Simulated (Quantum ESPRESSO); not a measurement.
# Bands of MoS₂ along high-symmetry lines

MoS₂, trigonal, space group R3m (No. 160); a = 3.160 Å and c = 18.450 Å. These bands were taken from a PBE calculation by Quantum ESPRESSO (a plane-wave cutoff of 980 eV). Dots are the computed points. Zero is the top of the valence band.

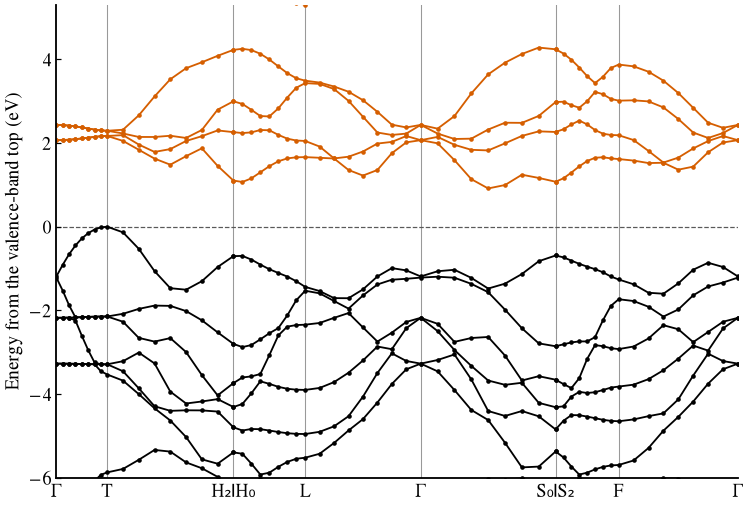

Along this path the valence-band top lies at T and the conduction-band bottom between S₀ and Γ (about 50 % of the way from S₀). The gap between them is 0.91 eV and indirect; the smallest vertical gap is 1.76 eV, at S₀. Gaps from PBE tend to fall short of measured ones, often by a third or more. Spin–orbit coupling isn't included.

```
point  highest filled (eV)  lowest empty (eV)  difference (eV)
    Γ                −1.19               2.07             3.26
    T                 0.00               2.17             2.17
   H₂                −0.70               1.10             1.81
   H₀                −0.70               1.10             1.81
    L                −1.44               1.66             3.10
   S₀                −0.69               1.07             1.76
   S₂                −0.69               1.07             1.76
    F                −1.26               1.62             2.88
```

Measured cost of this study's runs, whether or not they are used above (Quantum ESPRESSO's pw.x, PBE, MoS2, 3 atoms, cutoff 72 Ry), all on 4 MPI ranks of Arm Neoverse V1, shared host:

| run | k-mesh | wall time |
| --- | --- | --- |
| SCF | 8×8×8 | 87 s |
| bands at fixed density | – | 25 s |

Each time is that of one step. Some steps read the files of earlier runs, which need not all be listed here.

[This study's Quantum ESPRESSO runs used version 7.5.]
